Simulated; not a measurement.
# CHN (singlet): one geometry, many settings at scale of all distances = 0.869

What do other methods and options give for CHN (singlet) at this geometry, and how long do they take?

The runs use an electronic-structure code, Gaussian basis; the settings change from run to run.

11 further runs of the same task are left out: 1 for a known fault of the program, 7 that didn't finish, 3 set aside as unsound or not needed.

### 1 What is computed

The geometry derives from a PBE0/def2-TZVP stationary point (not a proven minimum). All distances are scaled together.

3 atoms, charge 0, spin multiplicity 1.

Atoms are counted from 1 here; the program's logs count them from 0.

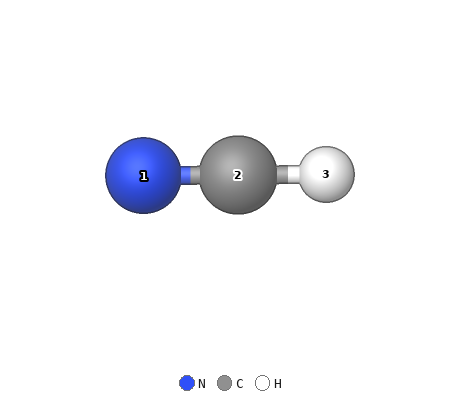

The geometry (nitrogen blue, carbon grey, hydrogen white); atoms are numbered from 1 in the order of the file.

As a file:

```mol
CHN
  3D, bonds by distance, orders not assigned

  3  2  0  0  0  0  0  0  0  0999 V2000
    0.0000    0.0000    0.9733 N   0  0
    0.0000    0.0000   -0.0223 C   0  0
    0.0000    0.0000   -0.9510 H   0  0
  1  2  8  0
  2  3  8  0
M  END
```

### 2 CISDT/6-31G

File in.yaml:

```yaml
crystal:
  periodic: [false, false, false]
  atoms:
    - {symbol: N, position_ang: [0.000000, 0.000000, 0.973262]}
    - {symbol: C, position_ang: [0.000000, 0.000000, -0.022270]}
    - {symbol: H, position_ang: [0.000000, 0.000000, -0.950992]}
basis:
  gaussian: {orbitals: 6-31G, point_charges: [{charge: -0.50, position_ang: [2.538, 0.778, -0.599]}]}
correlation: {active_space: {ras: {orbitals: [5, 0, 13], electrons: 10, max_holes: 3, max_particles: 3}, fixed_orbitals: true}}
```

The run is started by

```
dft run in.yaml --threads 1 --pin off --events-out ev --progress --plain --max-ram 2393MiB
```

Log:

```text
Functional definition: HF
  name "HF"
  cite "Fock, Z. Phys. 61, 126 (1930) doi:10.1007/BF01340294"
  parent pbe
  exchange = exact_x
  correlation = 0
291 factors; integrals over basis functions are off by at most 2.1e-4 eV
mean field evaluation 1: about -2521.8197 eV, gradient 2.8e1 eV
mean field evaluation 2: about -2521.8382 eV, gradient 2.8e1 eV
mean field evaluation 4: about -2523.5661 eV, gradient 1.7e0 eV
mean field evaluation 8: about -2523.5777 eV, gradient 1.3e-2 eV
a density is far from that of the atoms, so the factors are made again for it
315 factors; integrals over basis functions are off by at most 2.6e-5 eV
mean field evaluation 16: about -2523.5778 eV, gradient 3.1e-5 eV
mean field -2523.57784744 eV, -92.7397753509 hartree, gradient 2.7e-6 eV, S^2 0.000000; 1 other end points of the search recorded, 0 dependent functions left out
reference -2523.57784744 eV, -92.7397753509 hartree; 7, 7 occupied and 13, 13 virtual orbitals, 315 factors
state -2528.40527112 eV, -92.9171798989 hartree
Total energy: -2528.40527112 eV, -92.9171798989 hartree
```

It took 0.66 s on 1 thread of Arm Neoverse V1, shared host.

From the report: 113,036 determinants.

### 3 BCCD/def2-mTZVP

File in.yaml:

```yaml
crystal:
  periodic: [false, false, false]
  atoms:
    - {symbol: N, position_ang: [0.000000, 0.000000, 0.973262]}
    - {symbol: C, position_ang: [0.000000, 0.000000, -0.022270]}
    - {symbol: H, position_ang: [0.000000, 0.000000, -0.950992]}
basis:
  gaussian: {orbitals: def2-mTZVP}
magnetization: {spin_polarized: true, initial_magnetization: 0}
hamiltonian: {xc: {name: B3LYP}}
correlation: {method: bccd, electrons: valence, diis_vectors: 12}
scf: {omitted_lower_state_checks: [cluster_reference]}
```

Same command.

Log (excerpt; [...] marks lines left out):

```text
Functional definition: B3LYP
  name "B3LYP"
  cite "Stephens, Devlin, Chabalowski & Frisch, J. Phys. Chem. 98, 11623 (1994) doi:10.1021/j100096a001"
  cite "Becke, Phys. Rev. A 38, 3098 (1988) doi:10.1103/PhysRevA.38.3098"
  cite "Lee, Yang & Parr, Phys. Rev. B 37, 785 (1988) doi:10.1103/PhysRevB.37.785"
  cite "Vosko, Wilk & Nusair, Can. J. Phys. 58, 1200 (1980) doi:10.1139/p80-159"
[...]
365 factors; integrals over basis functions are off by at most 5.3e-4 eV
[...]
mean field -2540.55140321 eV, -93.3635420203 hartree, gradient 3.7e-7 eV, S^2 0.000000; 0 other end points of the search recorded, 0 dependent functions left out
2 core orbitals not correlated: weight in the atoms' cores, before any rotation towards them, 1.000 or more for the frozen orbitals, at most 0.000 for the correlated occupied ones
reference -2525.63252116 eV, -92.8152832175 hartree; 5, 5 occupied and 34, 34 virtual orbitals, 365 factors
second order -7.52812019 eV of doubles, -0.21684196 eV of singles
cycle   1  -7.55764149 eV  change    1.8e-1 eV  update   5.8e-2
[...]
cycle   8  -7.79065066 eV  change   -8.4e-6 eV  update   8.2e-6
Total energy: -2533.42317182 eV, -93.1015843486 hartree
Checks for a lower state left out: cluster_reference
```

It took 1.2 s on 1 thread of Arm Neoverse V1, shared host.

From the report: ⟨S²⟩ of the determinant 0.000 (pure singlet: 0.00); correlation -7.7907 eV; largest double amplitude 0.05.

### 4 CISD/6-31G

File in.yaml:

```yaml
crystal:
  periodic: [false, false, false]
  atoms:
    - {symbol: N, position_ang: [0.000000, 0.000000, 0.973262]}
    - {symbol: C, position_ang: [0.000000, 0.000000, -0.022270]}
    - {symbol: H, position_ang: [0.000000, 0.000000, -0.950992]}
basis:
  gaussian: {orbitals: 6-31G}
correlation: {active_space: {ras: {orbitals: [5, 0, 13], electrons: 10, max_holes: 2, max_particles: 2}, fixed_orbitals: true}}
accuracy: high
output: {forces: true}
```

The command is unchanged.

Log (excerpt; [...] marks lines left out):

```text
Functional definition: HF
  name "HF"
  cite "Fock, Z. Phys. 61, 126 (1930) doi:10.1007/BF01340294"
  parent pbe
[...]
454 factors; integrals over basis functions are off by at most 3.5e-9 eV
[...]
mean field -2523.39669247 eV, -92.7331180286 hartree, gradient 9.6e-9 eV, S^2 0.000000; 0 other end points of the search recorded, 0 dependent functions left out
reference -2523.39669247 eV, -92.7331180286 hartree; 7, 7 occupied and 13, 13 virtual orbitals, 454 factors
state -2528.11507040 eV, -92.9065152193 hartree
[...]
Total energy: -2528.11507040 eV, -92.9065152193 hartree
Atom 0 at     0.000000     0.000000     0.973262 Å, force     0.000000     0.000000    37.706312 eV/Å
Atom 1 at     0.000000     0.000000    -0.022270 Å, force    -0.000000    -0.000000   -29.517169 eV/Å
Atom 2 at     0.000000     0.000000    -0.950992 Å, force     0.000000     0.000000    -8.189143 eV/Å
Dipole moment:    -0.000000     0.000000    -0.592126 e Å
```

Run time: 0.66 s. Hardware: 1 thread of Arm Neoverse V1, shared host.

From the report: 1,764 determinants.

### 5 NEVPT4(SD)(2,7)/6-31G

File in.yaml:

```yaml
crystal:
  periodic: [false, false, false]
  atoms:
    - {symbol: N, position_ang: [0.000000, 0.000000, 0.973262]}
    - {symbol: C, position_ang: [0.000000, 0.000000, -0.022270]}
    - {symbol: H, position_ang: [0.000000, 0.000000, -0.950992]}
basis:
  gaussian: {orbitals: 6-31G}
correlation: {method: fic_nevpt4_sd, electrons: outside_noble_gas, active_space: {window: {electrons: 2, orbitals: 7}, states: [{multiplicity: 1, weights: [1, 1, 0.5, 0.5]}, {multiplicity: 3, weights: [1]}], root: 1}}
```

Launched as before.

Log (excerpt; [...] marks lines left out):

```text
Functional definition: HF
  name "HF"
  cite "Fock, Z. Phys. 61, 126 (1930) doi:10.1007/BF01340294"
  parent pbe
[...]
445 factors; integrals over basis functions are off by at most 3.6e-8 eV
[...]
mean field -2523.39669245 eV, -92.7331180279 hartree, gradient 2.3e-6 eV, S^2 0.000000; 0 other end points of the search recorded, 0 dependent functions left out
reference -2523.39669245 eV, -92.7331180279 hartree; 7, 7 occupied and 13, 13 virtual orbitals, 445 factors
state -2522.91566136 eV, -92.7154404613 hartree
state -2512.82876048 eV, -92.3447536913 hartree
state -2512.74140167 eV, -92.3415433142 hartree
state -2509.46830750 eV, -92.2212593218 hartree
state -2522.91566136 eV, -92.7154404613 hartree; corrected -2528.46962821 eV, -92.9195449786 hartree
state -2512.82876048 eV, -92.3447536913 hartree; corrected -2517.32936986 eV, -92.5101480352 hartree
state -2512.74140167 eV, -92.3415433142 hartree; corrected -2517.31699279 eV, -92.5096931861 hartree
state -2509.46830750 eV, -92.2212593218 hartree; corrected -2514.97539305 eV, -92.4236409829 hartree
state -2514.78948111 eV, -92.4168088452 hartree
state -2514.78948111 eV, -92.4168088452 hartree; corrected -2518.97151312 eV, -92.5704956868 hartree
Total energy: -2517.32936986 eV, -92.5101480352 hartree
```

Run time: 2.4 s. Hardware: 1 thread of Arm Neoverse V1, shared host.

From the report: 25 determinants; active occupations (of the averaged states) 1.24, 0.50, 0.13, 0.13, 0.01, 0.00, 0.00.

### 6 BCCD(T) on RHF/STO-3G

File in.yaml:

```yaml
crystal:
  periodic: [false, false, false]
  atoms:
    - {symbol: N, position_ang: [0.000000, 0.000000, 0.973262]}
    - {symbol: C, position_ang: [0.000000, 0.000000, -0.022270]}
    - {symbol: H, position_ang: [0.000000, 0.000000, -0.950992]}
basis:
  gaussian: {orbitals: STO-3G}
magnetization: {spin_polarized: false}
correlation: {method: bccd_t, electrons: valence}
scf: {lower_state_search: off}
output: {forces: true}
```

Same command.

Log (excerpt; [...] marks lines left out):

```text
Functional definition: HF
  name "HF"
  cite "Fock, Z. Phys. 61, 126 (1930) doi:10.1007/BF01340294"
  parent pbe
[...]
145 factors; integrals over basis functions are off by at most 2.6e-5 eV
[...]
mean field -2491.14364672 eV, -91.5478404592 hartree, gradient 7.5e-7 eV, S^2 0.000000; 0 other end points of the search recorded, 0 dependent functions left out
2 core orbitals not correlated: weight in the atoms' cores, before any rotation towards them, 1.000 or more for the frozen orbitals, at most 0.000 for the correlated occupied ones
reference -2491.14364672 eV, -91.5478404592 hartree; 5, 5 occupied and 4, 4 virtual orbitals, 145 factors
second order -2.94401120 eV of doubles, -0.00000000 eV of singles
cycle   1  -3.15088499 eV  change   -2.1e-1 eV  update   3.5e-2
[...]
cycle   8  -3.28407939 eV  change   -2.0e-6 eV  update   2.6e-6
perturbative correction -0.02226158 eV, -0.0008180978 hartree
[...]
Total energy: -2494.44998769 eV, -91.6693462485 hartree
Atom 0 at     0.000000     0.000000     0.973262 Å, force     0.000000    -0.000000    48.206583 eV/Å
Atom 1 at     0.000000     0.000000    -0.022270 Å, force    -0.000000    -0.000000   -37.638868 eV/Å
Atom 2 at     0.000000     0.000000    -0.950992 Å, force    -0.000000     0.000000   -10.567715 eV/Å
Dipole moment:    -0.000000     0.000000    -0.451888 e Å
Checks for a lower state left out: starts, cluster_reference, orbital_swaps, neighbouring_geometries, increment
```

Run time: 0.18 s. Hardware: 1 thread of Arm Neoverse V1, shared host.

From the report: correlation -3.3063 eV; largest double amplitude 0.11.

### 7 MRCISD+Q(6,3)/6-31G

File in.yaml:

```yaml
crystal:
  periodic: [false, false, false]
  atoms:
    - {symbol: N, position_ang: [0.000000, 0.000000, 0.973262]}
    - {symbol: C, position_ang: [0.000000, 0.000000, -0.022270]}
    - {symbol: H, position_ang: [0.000000, 0.000000, -0.950992]}
basis:
  gaussian: {orbitals: 6-31G}
correlation: {method: fic_mrcisd_q, electrons: outside_noble_gas, active_space: {window: {electrons: 6, orbitals: 3}}}
```

Same command.

Log (excerpt; [...] marks lines left out):

```text
Functional definition: HF
  name "HF"
  cite "Fock, Z. Phys. 61, 126 (1930) doi:10.1007/BF01340294"
  parent pbe
[...]
291 factors; integrals over basis functions are off by at most 2.1e-4 eV
[...]
a density is far from that of the atoms, so the factors are made again for it
314 factors; integrals over basis functions are off by at most 2.6e-5 eV
[...]
mean field -2523.39668467 eV, -92.7331177419 hartree, gradient 2.6e-6 eV, S^2 0.000000; 1 other end points of the search recorded, 0 dependent functions left out
reference -2523.39668467 eV, -92.7331177419 hartree; 7, 7 occupied and 13, 13 virtual orbitals, 314 factors
state -2523.39668467 eV, -92.7331177419 hartree
contracted CI cycle   1: correlation 0.00000000 eV, 0.0000000000 hartree, residual 1.98e1 eV
contracted CI cycle   2: correlation -4.50818313 eV, -0.1656726743 hartree, residual 3.37e0 eV
contracted CI cycle   3: correlation -4.69749234 eV, -0.1726296596 hartree, residual 9.81e-1 eV
contracted CI cycle   4: correlation -4.71597362 eV, -0.1733088340 hartree, residual 3.21e-1 eV
contracted CI cycle   5: correlation -4.71799283 eV, -0.1733830384 hartree, residual 1.01e-1 eV
contracted CI cycle   6: correlation -4.71816541 eV, -0.1733893807 hartree, residual 2.82e-2 eV
contracted CI cycle   7: correlation -4.71817841 eV, -0.1733898586 hartree, residual 8.06e-3 eV
contracted CI cycle   8: correlation -4.71817954 eV, -0.1733899000 hartree, residual 2.29e-3 eV
contracted CI cycle   9: correlation -4.71817963 eV, -0.1733899034 hartree, residual 5.82e-4 eV
state -2523.39668467 eV, -92.7331177419 hartree; corrected -2528.44149166 eV, -92.9185109795 hartree
WARN: 3 active orbitals are nearly empty or full. The corrections depend on them more than the energy does, and are more stable in an active space without them
Total energy: -2528.44149166 eV, -92.9185109795 hartree
```

Run time: 0.45 s. Hardware: 1 thread of Arm Neoverse V1, shared host.

From the report: 1 determinant; active occupations 2.00, 2.00, 2.00. The report marks this result as in doubt.

### 8 BCCD(T) on UHF/6-31G*

File in.yaml:

```yaml
crystal:
  periodic: [false, false, false]
  atoms:
    - {symbol: N, position_ang: [0.000000, 0.000000, 0.973262]}
    - {symbol: C, position_ang: [0.000000, 0.000000, -0.022270]}
    - {symbol: H, position_ang: [0.000000, 0.000000, -0.950992]}
basis:
  gaussian: {orbitals: "6-31G*"}
magnetization: {spin_polarized: true, initial_magnetization: 0}
correlation: {method: bccd_t, electrons: outside_noble_gas}
```

Launched as before.

Log (excerpt; [...] marks lines left out):

```text
Functional definition: HF
  name "HF"
  cite "Fock, Z. Phys. 61, 126 (1930) doi:10.1007/BF01340294"
  parent pbe
[...]
312 factors; integrals over basis functions are off by at most 3.8e-4 eV
[...]
mean field -2524.86237327 eV, -92.7869808045 hartree, gradient 1.1e-6 eV, S^2 0.000000; 0 other end points of the search recorded, 0 dependent functions left out
2 core orbitals not correlated: weight in the atoms' cores, before any rotation towards them, 1.000 or more for the frozen orbitals, at most 0.000 for the correlated occupied ones
reference -2524.86237327 eV, -92.7869808045 hartree; 5, 5 occupied and 25, 25 virtual orbitals, 312 factors
second order -6.87507312 eV of doubles, -0.00000000 eV of singles
cycle   1  -7.02045617 eV  change   -1.5e-1 eV  update   5.2e-2
[...]
cycle   8  -7.22030774 eV  change   -6.4e-6 eV  update   6.6e-6
perturbative correction -0.23452560 eV, -0.0086186568 hartree
Total energy: -2532.31720661 eV, -93.0609408765 hartree
```

It took 0.75 s on 1 thread of Arm Neoverse V1, shared host.

From the report: ⟨S²⟩ of the determinant 0.000 (pure singlet: 0.00); correlation -7.4548 eV; largest double amplitude 0.07.

### 9 CASCI(4,2)/6-31G

File in.yaml:

```yaml
crystal:
  periodic: [false, false, false]
  atoms:
    - {symbol: N, position_ang: [0.000000, 0.000000, 0.973262]}
    - {symbol: C, position_ang: [0.000000, 0.000000, -0.022270]}
    - {symbol: H, position_ang: [0.000000, 0.000000, -0.950992]}
basis:
  gaussian: {orbitals: 6-31G}
correlation: {active_space: {window: {electrons: 4, orbitals: 2}, fixed_orbitals: true}}
```

The command is unchanged.

Log:

```text
Functional definition: HF
  name "HF"
  cite "Fock, Z. Phys. 61, 126 (1930) doi:10.1007/BF01340294"
  parent pbe
  exchange = exact_x
  correlation = 0
291 factors; integrals over basis functions are off by at most 2.1e-4 eV
mean field evaluation 1: about -2521.7580 eV, gradient 2.6e1 eV
mean field evaluation 2: about -2521.7768 eV, gradient 2.6e1 eV
mean field evaluation 4: about -2523.3847 eV, gradient 1.7e0 eV
mean field evaluation 8: about -2523.3965 eV, gradient 1.3e-2 eV
a density is far from that of the atoms, so the factors are made again for it
314 factors; integrals over basis functions are off by at most 2.6e-5 eV
mean field evaluation 16: about -2523.3967 eV, gradient 1.0e-1 eV
mean field evaluation 32: about -2523.3967 eV, gradient 2.6e-6 eV
mean field -2523.39668467 eV, -92.7331177419 hartree, gradient 2.6e-6 eV, S^2 0.000000; 1 other end points of the search recorded, 0 dependent functions left out
reference -2523.39668467 eV, -92.7331177419 hartree; 7, 7 occupied and 13, 13 virtual orbitals, 314 factors
state -2523.39668467 eV, -92.7331177419 hartree
Total energy: -2523.39668467 eV, -92.7331177419 hartree
```

It took 0.15 s on 1 thread of Arm Neoverse V1, shared host.

From the report: 1 determinant; active occupations 2.00, 2.00. With so small a space the active step adds no correlation: the energy is the mean field's.

### 10 CCSDT(Q)/6-31G

Changes to in.yaml since step 9:

```diff
@@ -8,2 +8,5 @@
   gaussian: {orbitals: 6-31G}
-correlation: {active_space: {window: {electrons: 4, orbitals: 2}, fixed_orbitals: true}}
+magnetization: {spin_polarized: true, initial_magnetization: 0}
+hamiltonian: {xc: {name: r2SCAN}}
+correlation: {method: ccsdt_q, electrons: outside_noble_gas}
+scf: {omitted_lower_state_checks: [cluster_reference]}
```

The command is unchanged.

Log (excerpt; [...] marks lines left out):

```text
Functional definition: r2SCAN
  name "r2SCAN"
  cite "Furness, Kaplan, Ning, Perdew & Sun, J. Phys. Chem. Lett. 11, 8208 (2020) doi:10.1021/acs.jpclett.0c02405"
  cite "Furness, Kaplan, Ning, Perdew & Sun, J. Phys. Chem. Lett. 11, 9248 (2020) doi:10.1021/acs.jpclett.0c03077"
  parent r2scan
[...]
445 factors; integrals over basis functions are off by at most 3.6e-8 eV
[...]
mean field -2536.59466301 eV, -93.2181345000 hartree, gradient 1.7e-6 eV, S^2 0.000000; 0 other end points of the search recorded, 0 dependent functions left out
2 core orbitals not correlated: weight in the atoms' cores, before any rotation towards them, 1.000 or more for the frozen orbitals, at most 0.000 for the correlated occupied ones
reference -2523.27849215 eV, -92.7287742468 hartree; 5, 5 occupied and 13, 13 virtual orbitals, 445 factors
second order -4.90892230 eV of doubles, -0.08513349 eV of singles
cycle   1  -4.88626782 eV  change    1.0e-1 eV  update   5.9e-2
[...]
cycle  11  -5.21332613 eV  change   -1.8e-7 eV  update   6.0e-7
perturbative correction -0.02234123 eV, -0.0008210252 hartree
Total energy: -2528.51415951 eV, -92.9211814736 hartree
Checks for a lower state left out: cluster_reference
```

It took 4.3 s on 1 thread of Arm Neoverse V1, shared host.

From the report: ⟨S²⟩ of the determinant 0.000 (pure singlet: 0.00); correlation -5.2357 eV; T1 0.008; largest double amplitude 0.08. The orbitals are Kohn-Sham ones, so correlation energy and T1 don't compare with those on Hartree-Fock orbitals.

### 11 The runs in one table

Where basis and cores are those of an earlier FCI/6-31G run (-2528.5382 eV), and the state is the same kind, the miss against it is given. † marks a result that the program doubts.

| level | correlated | functions | energy (eV) | from FCI (meV) | time |
| --- | --- | --- | --- | --- | --- |
| CISDT/6-31G (beside a point charge) | valence | 20 | -2528.4053 |  | 0.66 s |
| BCCD/def2-mTZVP (on B3LYP orbitals) | valence | 41 | -2533.4232 |  | 1.2 s |
| CISD/6-31G | outside noble gas | 20 | -2528.1151 | 423.1 | 0.66 s |
| NEVPT4(SD)(2,7)/6-31G (excited root 1 of an average) | outside noble gas | 20 | -2517.3294 |  | 2.4 s |
| BCCD(T) on RHF/STO-3G | valence | 11 | -2494.4500 |  | 0.18 s |
| MRCISD+Q(6,3)/6-31G † | outside noble gas | 20 | -2528.4415 | 96.7 | 0.45 s |
| BCCD(T) on UHF/6-31G* | outside noble gas | 32 | -2532.3172 |  | 0.75 s |
| CASCI(4,2)/6-31G |  | 20 | -2523.3967 | 5141.5 | 0.15 s |
| CCSDT(Q)/6-31G (on r2SCAN orbitals) | outside noble gas | 20 | -2528.5142 | 24.0 | 4.3 s |

### 12 Summary of results

```
quantity                                       value
    runs                                           9
quickest                    CASCI(4,2)/6-31G, 0.15 s
 slowest  CCSDT(Q)/6-31G (on r2SCAN orbitals), 4.3 s
```

What this shows: Total energies in different bases, with other cores or another treatment of relativity can't be set against each other. CCSDT(Q)/6-31G (on r2SCAN orbitals) took 29 times as long as CASCI(4,2)/6-31G; the jobs differ in more than the method. Among the correlated runs with a miss given, it spans +24 to +423 meV. Hartree-Fock, CASSCF and CASCI lack dynamic correlation by design. Cores frozen from Kohn-Sham orbitals shift the total energy.
